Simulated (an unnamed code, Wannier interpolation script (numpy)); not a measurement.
# IrPt: Hall response under strain, part 2 of 2

How sensitive is the Hall response of IrPt to the lattice?

unnamed code; PBE, plane waves, spinors with spin–orbit coupling; Wannier interpolation.

So far, spin Hall conductivity: step 4 (interpolation on dense meshes) 752; step 7 (sums over the zone) 737.

### 8. Self-consistent run, the unnamed code

Level of this step: PBE plane-wave DFT on spinors with spin-orbit coupling, PAW potentials (unnamed code).

The cell is changed (volume strain +0.060, counted from the unstrained cell), and the chain is run anew.

The cell differs from the one that the last finished run ended in (a 4.730 → 4.872 Å, b 4.730 → 4.872 Å, c 4.730 → 4.872 Å).

File input.yaml:

```yaml
crystal:
  lattice:
    - [1.41973428, 0.81968397, 4.58794868]
    - [-1.41973428, 0.81968397, 4.58794868]
    - [0.0, -1.63936794, 4.58794868]
  atoms:
    - { symbol: Ir, position: [0.0, 0.0, 0.0] }
    - { symbol: Pt, position: [0.5, 0.5, 0.5] }
kpoints:
  mp_grid: { grid: [9, 9, 9] }
  band_path:
    path:
      - [0.0, 0.0, 0.0]
      - [0.5, 0.5, 0.5]
      - [0.8120536812, 0.1879463188, 0.5]
      - [0.4999999998, -0.1879463185, 0.1879463187]
      - [0.4999999999, 2.0e-10, -2.0e-10]
      - [0.0, 0.0, 0.0]
    npoints: 15
scf:
  occupations: { method: fermi_dirac, width: 0.05 }
  n_extra_bands: 19
  max_iter: 120
hamiltonian:
  xc: pbe
magnetization:
  noncollinear: true
  spin_orbit: true
output:
  write_bands: true
  eigenvalues: true
checkpoint:
  write: ck
```

Started as:

```console
dft run input.yaml --threads 4 --pin off --max-ram 9216MiB --backend cpu --events-out ev --progress --plain --runs-dir out
```

Numbers of over 12 decimals in the logs are rounded to 6 here.

What it wrote:

```text
[...]
Crystal: 2 atoms, lattice volume = 32.035 Å³
Basis set: ecut = 420 eV, 651 PW (Γ), FFT grids on a1−a3, a2−a3, a3
Bands: 54, of which v1, the nominal top of the filled ones, is band 35 counted from 1 (34 counted from 0)
Symmetry: 12 space group operations + 12 with time reversal
[...]
k-points: 85 of 729
[...]
k-point 0: bands = [... 31 lower, 20.6926, 20.7917, 20.7917, 21.4303, 21.4303, 22.0721, 22.0721, 22.6664, ... 15 higher]
  k-point 1: bands = [... 31 lower, 20.0388, 20.5652, 20.5652, 20.8544, 20.8544, 22.1983, 22.1983, 24.0753, ... 15 higher]
  k-point 2: bands = [... 31 lower, 19.5924, 20.2545, 20.2545, 21.2392, 21.2392, 21.8640, 21.8640, 25.6428, ... 15 higher]
  k-point 84: bands = [... 31 lower, 19.8077, 20.0567, 20.0567, 20.4622, 20.4622, 21.4968, 21.4968, 21.9355, ... 15 higher]
[key lines of the parts left out:]
SCF converged after 9 iterations
Magnetization: |M| = 0.0000 μB,  M = (+0.0000, +0.0000, +0.0000) μB
Free energy (F): -24524.571333 eV
Fermi energy:    21.936637 eV
```

The job ended after 6 s (4 threads of Intel Xeon Platinum 8488C (Sapphire Rapids), shared host; peak memory 0.66 GiB).

This step gave:

| Item | Value |
| --- | --- |
| Fermi energy | 21.94 eV |

The run, held to time reversal, converged; its Fermi energy lies at 21.94 eV on this program's zero.

### 9. The Wannier set

The Wannier step is made anew for this run.

Trial orbitals: Ir 6s, Ir 6p, Ir 5d, Pt 6s, Pt 6p and Pt 5d (36 spinor functions). The windows are counted from the Fermi energy of the run before: outer to 39.1 eV above it, frozen to 3.0 eV.

input.yaml, the sections that differ from step 8:

```yaml
kpoints:
  mp_grid: { grid: [9, 9, 9] }
checkpoint:
  read: ck
output:
  wannier:
    kmesh: [6, 6, 6]
    projections:
      - { species: Ir, l: s, shell: 6 }
      - { species: Ir, l: p, shell: 6 }
      - { species: Ir, l: d, shell: 5 }
      - { species: Pt, l: s, shell: 6 }
      - { species: Pt, l: p, shell: 6 }
      - { species: Pt, l: d, shell: 5 }
    seedname: w
    disentanglement: { window: [11.97, 61.09], frozen_window: [11.97, 24.94] }
# crystal, scf, hamiltonian, magnetization: as in step 8
```

What it wrote:

```text
[...]
Crystal: 2 atoms, lattice volume = 32.035 Å³
Basis set: ecut = 420 eV, 651 PW (Γ), FFT grids on a1−a3, a2−a3, a3
Bands: 54, of which v1, the nominal top of the filled ones, is band 35 counted from 1 (34 counted from 0)
Symmetry: 12 space group operations + 12 with time reversal
[...]
k-points: 85 of 729
[...]
k-point 0: bands = [... 31 lower, 20.6926, 20.7917, 20.7917, 21.4303, 21.4303, 22.0721, 22.0721, 22.6664, ... 15 higher]
  k-point 1: bands = [... 31 lower, 20.0388, 20.5652, 20.5652, 20.8544, 20.8544, 22.1983, 22.1983, 24.0753, ... 15 higher]
  k-point 2: bands = [... 31 lower, 19.5924, 20.2545, 20.2545, 21.2392, 21.2392, 21.8640, 21.8640, 25.6428, ... 15 higher]
  k-point 84: bands = [... 31 lower, 19.8077, 20.0567, 20.0567, 20.4622, 20.4622, 21.4968, 21.4968, 21.9355, ... 15 higher]
[key lines of the parts left out:]
SCF converged after 3 iterations
Magnetization: |M| = 0.0000 μB,  M = (+0.0000, +0.0000, +0.0000) μB
Free energy (F): -24524.571333 eV
Fermi energy:    21.936638 eV
```

It took 28 s on 4 threads; peak memory 1.6 GiB.

The run wrote the overlaps, projections and energies for the next step.

### 10. Interpolation on dense meshes

The script again builds its own model from the overlaps and sums it.

File berry.in:

```
seed = w
model = projections
fermi_energy = 21.93664
temperature = 300
threads = 4
electrons = 19
meshes = 18 18 18  36 36 36  54 54 54
reduce_mesh = true
outer_window = 11.97 60.54
frozen_window = 11.97 24.94
subspace_iterations = 15
spread_steps = 150
start = atomic
broadening = 0.1
bands_file = bands.tsv
path = 0 0 0  0.5 0.5 0.5  0.81205368 0.18794632 0.5  0.5 -0.18794632 0.18794632  0.5 2e-10 -2e-10  0 0 0
check_window = 1.5
```

Started as:

```console
python berry.py berry.in
```

What it wrote:

```text
Wannier interpolation of Berry-phase quantities

 bands 86, functions 36, k-points 216 (6 6 6), neighbours 8
 states in the outer window: 64 to 68; frozen: 20 to 24
 subspace: Omega_I = 30.7313 A^2 after 15 iterations; least singular value of the projections 7.93e-02; spread descent 68 steps; share on the trial orbitals 0.9918
 total spread 49.8683 A^2
   n      centre (A)                     spread (A^2)
   1    0.0000    0.0000    0.0000     1.6342
   2    0.0000    0.0000    0.0000     1.6342
   3    0.0000    0.0000    0.0000     2.2606
   4    0.0000    0.0000    0.0000     2.2606
   5    0.0000    0.0000    0.0000     2.2166
   6    0.0000    0.0000    0.0000     2.2166
[...]
sums are averaged over 24 operations of the point group (12 with time reversal)
 Fermi level of the model for 19 electrons at 300 K: 21.9461 eV (+10 meV from the typed one)

 bands on the path within 1.5 eV of the Fermi level: miss against the run's own, r.m.s. 1.7 meV, largest 12 meV (936 levels)
 model ready after 44 s

 anomalous Hall conductivity at the Fermi level (S/cm)
   mesh            T = 0: yz          zx          xy    |  T: yz          zx          xy       seconds   points summed
   18   18   18          0.0         0.0         0.0  |         0.0         0.0         0.0       5.0      5832
   36   36   36          0.0         0.0         0.0  |         0.0         0.0         0.0       6.9      6912
   54   54   54          0.0         0.0         0.0  |         0.0         0.0         0.0      15.0     18360
 mesh 18 18 18: spin Hall z:xy x:yz y:zx     793.9    1408.1    1102.8; orbital    2660.9    3107.5    3567.1; Nernst   0.000   0.000   0.000
 mesh 36 36 36: spin Hall z:xy x:yz y:zx     761.1    1355.2    1064.0; orbital    2674.3    3128.4    3555.2; Nernst   0.000   0.000   0.000
 mesh 54 54 54: spin Hall z:xy x:yz y:zx     755.7    1346.9    1045.3; orbital    2681.1    3133.8    3568.7; Nernst   0.000   0.000   0.000
 largest part removed by the averaging on the shifted mesh 18 18 18 (noise of model and mesh): ahc 0, shc 37, ohc 63

 at the Fermi level, T = 300 K: states below 18.998, density of states 2.954 /eV a cell
[...]
plasma energies xx yy zz (eV):    6.596    6.596    6.743
[...]
spin Hall conductivity ((hbar/e) S/cm); rows current, columns field
   x        -6.8        0.0        0.0
             0.0        6.8     1346.9
             0.0    -1045.3        0.0
   y         0.0        6.8    -1346.9
             6.8        0.0        0.0
          1045.3        0.0        0.0
   z         0.0      755.7        0.0
          -755.7        0.0        0.0
             0.0        0.0        0.0
 orbital (atom-centred) Hall conductivity ((hbar/e) S/cm); rows current, columns field
   x        85.0        0.0        0.0
             0.0      -85.0     3133.8
             0.0    -3568.7        0.0
   y         0.0      -85.0    -3133.8
           -85.0        0.0        0.0
          3568.7        0.0        0.0
   z         0.0     2681.1        0.0
         -2681.1        0.0        0.0
             0.0        0.0        0.0
[...]
done after 71 s
```

The job ended after 71 s (4 threads; peak memory 0.97 GiB).

The model follows the run's bands within 1.5 eV of the Fermi energy to 1.7 meV r.m.s. and 12 meV at worst, inside the 50 and 400 meV that were set as limits.

On the meshes from coarse to fine the spin Hall component z:xy at 300 K reads 794, 761 and 756 (hbar/e) S/cm. The last step changes it by under 1 %, so at the Fermi energy the sum has settled for this model.

### 11. Side by side

```csv
run,spin Hall conductivity ((hbar/e) S/cm),"miss along the path near the Fermi energy, r.m.s. (eV)",core-minutes
unstrained,752,0.00355,10
volume strain -0.030,737,0.00345,9.2
volume strain +0.060,756,0.00168,7.0
```

The runs together, line x:yz. Table of spin Hall conductivity, x:yz by shift of the Fermi energy, zero at the neutral filling; values in (hbar/e) S/cm:

```csv
shift of the Fermi energy (eV),unstrained,volume strain -0.030,volume strain +0.060
-1.4,-365,-393,-143
-1.2,-311,-302,-307
-1.0,-212,-228,-206
-0.8,-120,-131,-92.5
-0.6,-6.40,-29.7,39.8
-0.4,183,161,202
-0.2,647,628,668
0.0,1243,1191,1347
0.2,1768,1697,1884
0.4,2127,2087,2159
0.6,2085,2115,2008
0.8,1887,1908,1812
1.0,1889,1891,1809
1.2,1711,1808,1460
1.4,1348,1418,1053
```

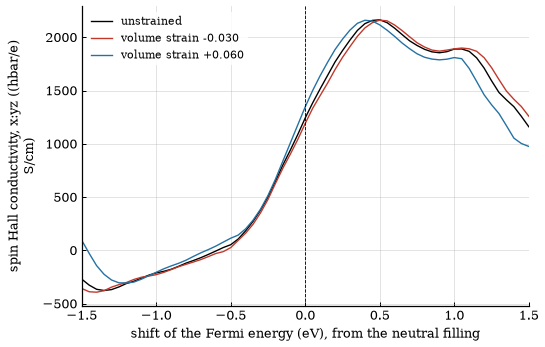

Spin Hall conductivity, x:yz, plotted against shift of the Fermi energy.

The three components z:xy, x:yz and y:zx, in (ħ/e) S/cm:

```csv
run,z:xy,x:yz,y:zx
unstrained,752,1243,991
volume strain -0.030,737,1191,950
volume strain +0.060,756,1347,1045
```

### 12. Summary of results

* spin Hall conductivity z:xy, unstrained: 752 (hbar/e) S/cm
* spin Hall conductivity z:xy, volume strain -0.030: 737 (hbar/e) S/cm
* spin Hall conductivity z:xy, volume strain +0.060: 756 (hbar/e) S/cm

What this shows: The component that moves most, x:yz, spans 1191 to 1347 (ħ/e) S/cm over the 3 runs whose values stand, and z:xy spans 737 to 756. Atoms moved with the cell and were not relaxed. Only the intrinsic part is computed; wherever there are carriers, scattering adds side-jump and skew parts of either sign. The cell comes from a database of computed structures and need not be a phase that has been made.

[Logs and program files are shortened in this print: banners, set-up blocks, solver, clock and traceback lines can be left out without a mark of their own.]

[Logs are printed without paths, hosts, clocks, repeated set-up lines and the standing remarks that a program may print on its own settings, such as how far it seeks lower states.]

[Hosts, paths, dates, database ids (printed as entryN), source tags and the programs' standing remarks are cut or masked in the printed files.]

[Where a cell is said to come from a database of computed structures, the database is the Materials Project.]

[Lattice constants of own cells that a recipe calls measured were typed without a cited source.]
